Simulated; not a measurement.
# H on the O site in Al₂O₃: how the atoms around it move

H on the O site in Al₂O₃, a crystal with space group R3̄c: neutral, in a supercell of 80 atoms whose total spin moment was set to 1 μB. The atoms were relaxed with PBEsol.

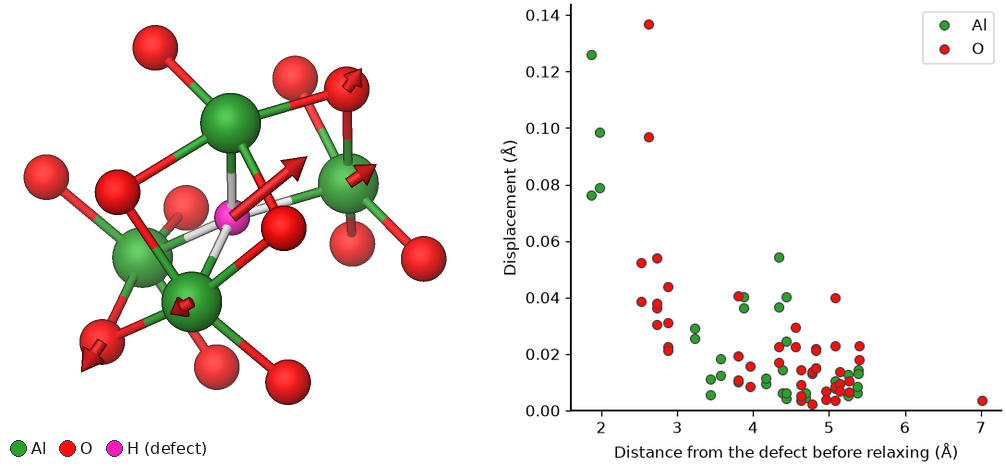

Left: the surroundings of the defect before relaxing, with arrows 4 times as long as the displacements. Right: how far each other atom moves.

The nearest neighbours of the H atom are four Al. Some of them move toward it and others away: Al from 1.86–1.97 Å to 1.68–2.24 Å. Most of their motion is sideways. H itself leaves the site's centre by 0.35 Å. The largest displacement of another atom is 0.14 Å; beyond 4.8 Å, half the shortest distance between a defect and its periodic image, no atom moves by more than 0.04 Å.

The run (relaxation of atoms, PBEsol, spin-polarised, Al32HO47, 80 atoms, k-mesh 1×1×1, cutoff 420 eV) took 2.3 min on 4 threads of Arm Neoverse V1, shared host.
